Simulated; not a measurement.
# The band structure of TiS₂, by element

TiS₂, trigonal, space group P3̄m1 (No. 164); a = 3.412 Å and c = 5.695 Å. Computed with PBEsol (a plane-wave cutoff of 420 eV and 12 × 12 × 6 k-points). The size of the dots shows how much of each state lies on each element, as shares of the weight projected on atoms.

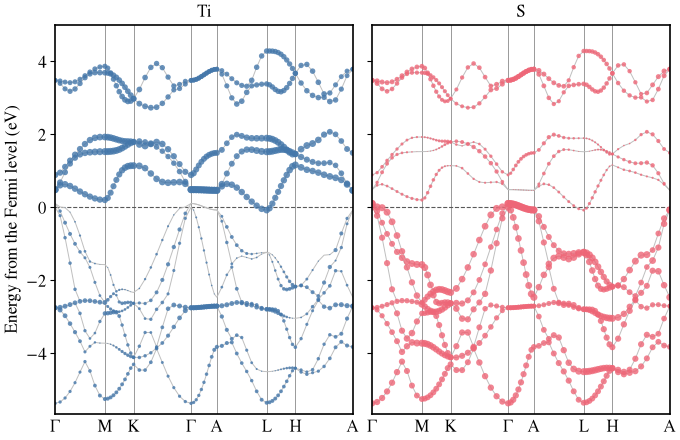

Within 0.3 eV of the Fermi level the states on these lines have 78 % of their weight on S and 22 % on Ti.

Run time: 11 s on 2 threads of Intel Xeon Platinum 8488C (Sapphire Rapids), shared host (SCF, bands and DOS, PBEsol, TiS2, 3 atoms, k-mesh 12×12×6, cutoff 420 eV, dense mesh 18×18×8).
